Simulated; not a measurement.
**C2H3AlO: single-point calculation**

The run: single-point calculation of C2H3AlO, SMILES C#[C][AlH][OH]. Method and program: RHF-CCSD(T), frozen core/def2-TZVPP.

The geometry is a minimum found at another level. The geometry comes from this level: PBE0-D4/def2-TZVP.

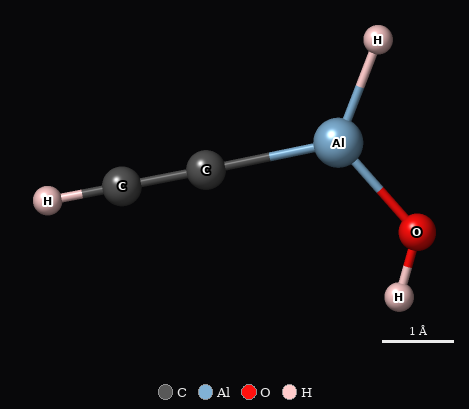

**Figure 1.** The input geometry (ball-and-stick view, seen on its broad side). Sticks mark near contacts. Bond lengths as drawn: Al–C 1.91 Å, Al–H 1.57 Å, Al–O 1.69 Å, C–C 1.21 Å, C–H 1.07 Å and H–O 0.96 Å.

**Input file**
```yaml
crystal:
  periodic: [false, false, false]
  atoms:
    - {symbol: C, position_ang: [-1.813580, -1.077231, -0.286037]}
    - {symbol: C, position_ang: [-0.879604, -0.366518, 0.010481]}
    - {symbol: Al, position_ang: [0.578669, 0.762828, 0.492123]}
    - {symbol: O, position_ang: [2.065436, 0.581208, -0.291961]}
    - {symbol: H, position_ang: [-2.637983, -1.702528, -0.545828]}
    - {symbol: H, position_ang: [0.467423, 1.869633, 1.598332]}
    - {symbol: H, position_ang: [2.219650, -0.067393, -0.977110]}
basis:
  gaussian: {orbitals: def2-TZVPP}
correlation: {method: ccsd_t}
```

Hardware: 2 threads of Arm Neoverse V2, 23 GiB of memory available, shared host.

Run as:
```bash
dft run in.yaml --threads 2 --pin off --events-out ev --progress --plain --max-ram 4352MiB
```

**Log**
```
Functional definition: HF
  name "HF"
  cite "Fock, Z. Phys. 61, 126 (1930) doi:10.1007/BF01340294"
  parent pbe
  exchange = exact_x
  correlation = 0
1077 factors; integrals over basis functions are off by at most 1.4e-3 eV
mean field evaluation 1: about -10726.1888 eV, gradient 4.6e1 eV
mean field evaluation 2: about -10726.4021 eV, gradient 4.6e1 eV
mean field evaluation 4: about -10730.6306 eV, gradient 3.8e0 eV
mean field evaluation 8: about -10730.6917 eV, gradient 1.7e-1 eV
mean field evaluation 16: about -10729.1219 eV, gradient 2.8e1 eV
mean field -10730.69198944 eV, -394.3456570878 hartree, gradient 6.3e-6 eV, S^2 0.000000; 0 other end points of the search recorded, 0 dependent functions left out
8 core orbitals not correlated: weight in the atoms' cores, before any rotation towards them, 1.000 or more for the frozen orbitals, at most 0.000 for the correlated occupied ones
reference -10730.69198944 eV, -394.3456570878 hartree; 10, 10 occupied and 159, 159 virtual orbitals, 1077 factors
second order -16.74592194 eV of doubles, -0.00000000 eV of singles
cycle   1  -16.66480269 eV  change    8.1e-2 eV  update   1.0e-1
cycle   2  -17.12980074 eV  change   -4.6e-1 eV  update   3.1e-2
cycle   3  -17.24329719 eV  change   -1.1e-1 eV  update   1.6e-2
cycle   4  -17.23836677 eV  change    4.9e-3 eV  update   4.5e-3
cycle   5  -17.23925133 eV  change   -8.8e-4 eV  update   2.2e-3
cycle   6  -17.24068012 eV  change   -1.4e-3 eV  update   5.7e-4
cycle   7  -17.24064622 eV  change    3.4e-5 eV  update   2.3e-4
cycle   8  -17.24059990 eV  change    4.6e-5 eV  update   7.7e-5
cycle   9  -17.24061974 eV  change   -2.0e-5 eV  update   3.1e-5
cycle  10  -17.24061968 eV  change    6.4e-8 eV  update   1.2e-5
```

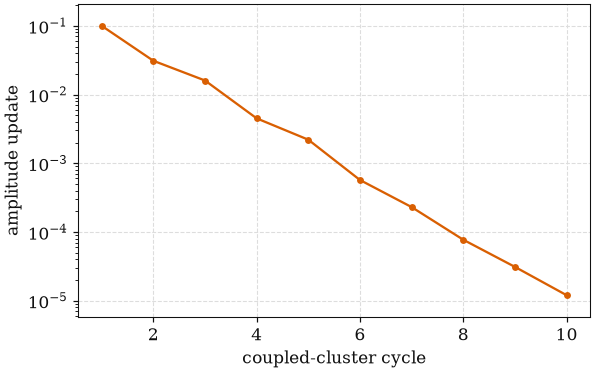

**Figure 2.** Convergence of the coupled-cluster equations: amplitude update against the coupled-cluster cycle. The residual falls at every step.

```
perturbative correction -0.76519220 eV, -0.0281202945 hartree
Total energy: -10748.69780132 eV, -395.0073584693 hartree
```

**Summary**

| quantity | value |
| --- | --- |
| outcome | converged |
| total energy | −10748.6978 eV |
| mean-field energy | −10730.6920 eV |
| CCSD correlation | −17.2406 eV |
| (T) correction | −0.7652 eV |
| T1 diagnostic | 0.014 |
| SCF solution under orbital rotations | stable |
| wall time | 25 s (CPU time 49 s) |
| peak memory | 1.6 GiB |
